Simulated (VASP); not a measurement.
# Density of states of NiSi₂

NiSi₂ (space group Fm3̄m, No. 225), with a = 5.384 Å. An r²SCAN calculation by VASP (a plane-wave cutoff of 450 eV and 15 × 15 × 15 k-points). The cell was relaxed with r²SCAN. Zero is the Fermi level.

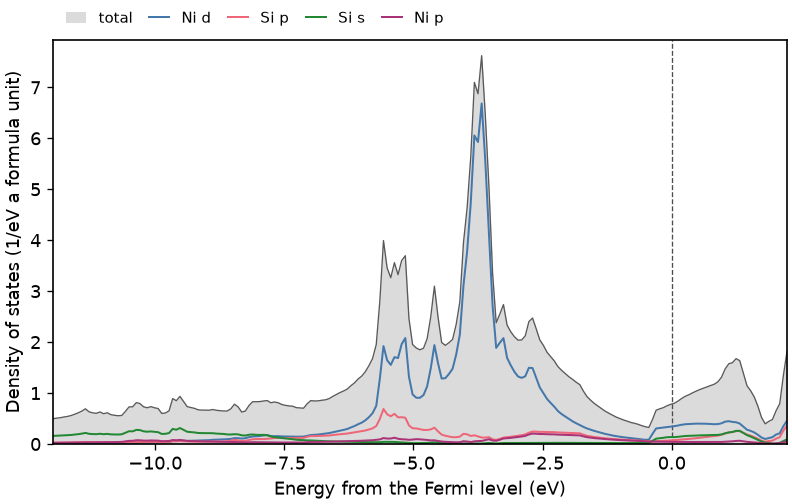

At the Fermi level there are 0.78 states per eV and formula unit. Free of electron–phonon enhancement, the electronic heat capacity that goes with it has γ = 1.8 mJ/(mol K²). What lies between the atoms' spheres is in the total alone.

The run (VASP, SCF and DOS, r2SCAN, spin-polarised, Si2Ni, 3 atoms, k-mesh 15×15×15, cutoff 450 eV) took 3.8 min on 2 MPI ranks of Intel Xeon 6975P-C (Granite Rapids), shared host.
